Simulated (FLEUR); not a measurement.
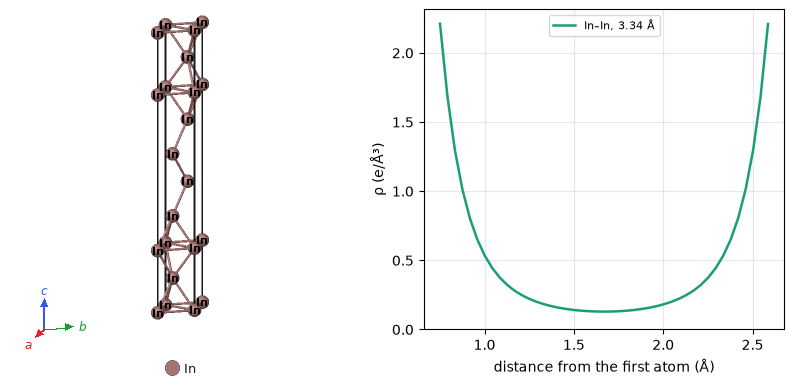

In. Electron density along straight lines between neighbouring atoms. The curves leave out the atomic cores. The structure is drawn too.

Space group R-3m; a structure from a database of computed crystals, not necessarily the ambient phase.

Theory: Kohn-Sham DFT of a periodic cell, PBEsol, all-electron (FLEUR MaX-R8.1 (later development tree)).

The calculation treats all electrons.

```cif
data_structure
_symmetry_space_group_name_H-M 'P 1'
_symmetry_Int_Tables_number 1
_cell_length_a 3.3393
_cell_length_b 3.3393
_cell_length_c 24.6224
_cell_angle_alpha 90.000
_cell_angle_beta 90.000
_cell_angle_gamma 120.000
_cell_volume 237.77
loop_
_atom_site_label
_atom_site_type_symbol
_atom_site_fract_x
_atom_site_fract_y
_atom_site_fract_z
_atom_site_occupancy
In1 In 0.00000 0.00000 0.22199 1
In2 In 0.66667 0.33333 0.55532 1
In3 In 0.33333 0.66667 0.88865 1
In4 In 0.66667 0.33333 0.11135 1
In5 In 0.33333 0.66667 0.44468 1
In6 In 0.00000 0.00000 0.77801 1
In7 In 0.00000 0.00000 0.00000 1
In8 In 0.66667 0.33333 0.33333 1
In9 In 0.33333 0.66667 0.66667 1
```

What can be read from the curves?

In–In (3.34 Å): the density is about 0.13 e/Å³ at the midpoint.

The PBEsol single point behind this (3 atoms in its input) took 13 min (wall time) on one thread of Arm Neoverse V2. Command: `inpgen -f crystal.txt -profile fastHighL; fleur_MPI`. The host was shared with other jobs, which can slow a run.
